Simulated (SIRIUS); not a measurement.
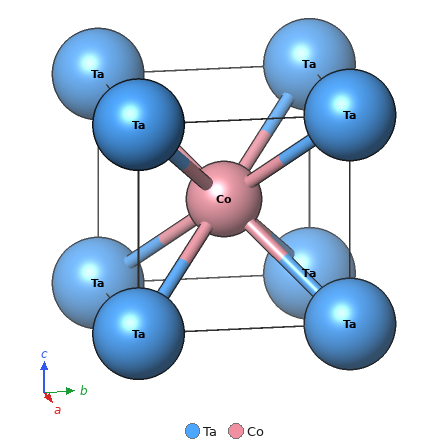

System: TaCo, space group Pm-3m (No. 221). The picture shows the conventional cell.

Starting cell:
```
Ta Co
1.0
     3.06840    0.00000    0.00000
     0.00000    3.06840    0.00000
     0.00000    0.00000    3.06840
Ta Co
1 1
Cartesian
  0.0000 0.0000 0.0000
  1.5342 1.5342 1.5342
```

Calculation (SIRIUS 7.12.0): all-electron LAPW DFT, collinear spins; energies at scaled volumes of the given cell, shape and fractions fixed, counted from the fit's minimum, third-order Birch-Murnaghan fit. Level: PBE, collinear spin.

- k mesh: 9×9×9
- occupations: Fermi–Dirac
- smearing width: 0.05 eV
- potentials: all electron FP LAPW
- program settings: basis apw+lo standard, gk cutoff 3.83 1/bohr, pw cutoff 20 1/bohr

Describe the result: the energy against volume. The volume takes the values 13.87, 14.16, 14.44, 14.73, 15.02, 15.31 Å³/atom.

A third-order Birch–Murnaghan fit gives V0 = 14.29 Å³/atom, B0 = 226 GPa and B′ = 4.4. The energy is 9.45 meV/atom at volume 13.87 Å³/atom and 45.23 meV/atom at 15.31 Å³/atom; the lowest computed point is at volume 14.16 Å³/atom (0.87 meV/atom), and no other minimum shows.

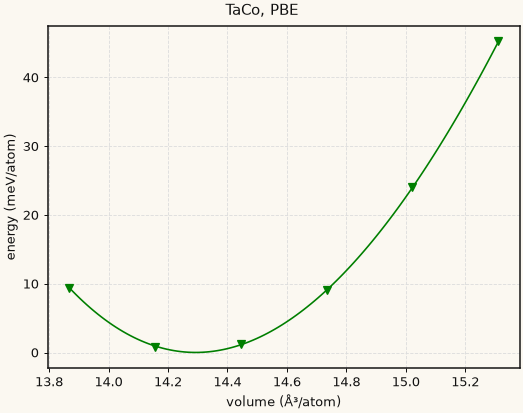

Run time: the PBE equation of state behind this (2 atoms in its input) took 20 min on one thread of Arm Neoverse V2. The host was shared, so the time is rough.
